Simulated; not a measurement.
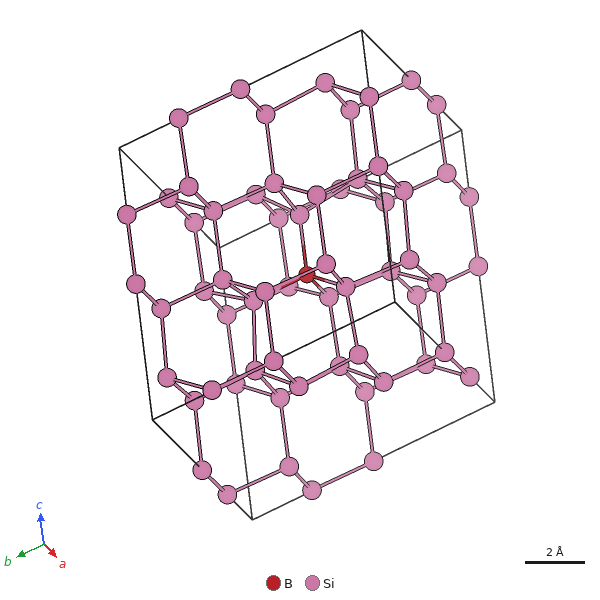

The image is a ball-and-stick drawing of a crystal, viewed from a general direction. The edges of the supercell are marked. The host is Si, in a cell of 32 sites, and the cell is neutral.

Which defect is modelled here, and what are its neighbours?

Answer. Boron on a silicon site (a substitutional impurity). It is bonded to four Si in a tetrahedral arrangement at about 2.1 Å.

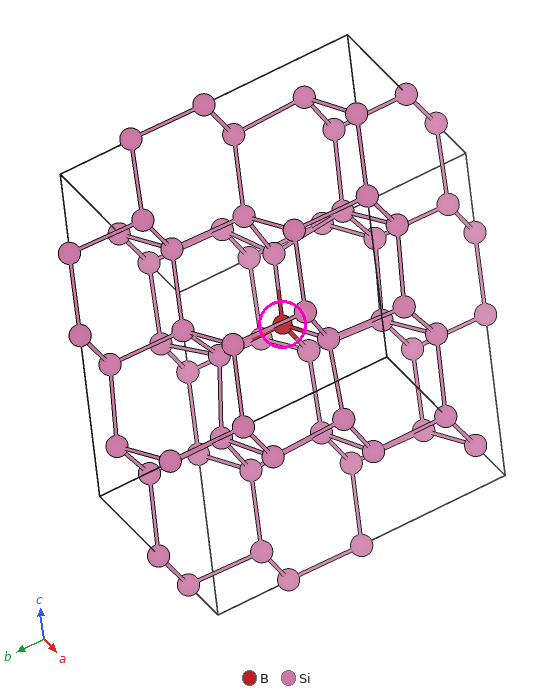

The same cell with a ring at the defect's site.

The atoms were relaxed in the host's cell with DFT PBE, scalar-relativistic, plane waves, PAW.

Timing: the PBE relaxation behind this took 10 min on 4 threads of Intel Xeon at 2.5 GHz (Skylake/Cascade Lake). Shared machine; development build.
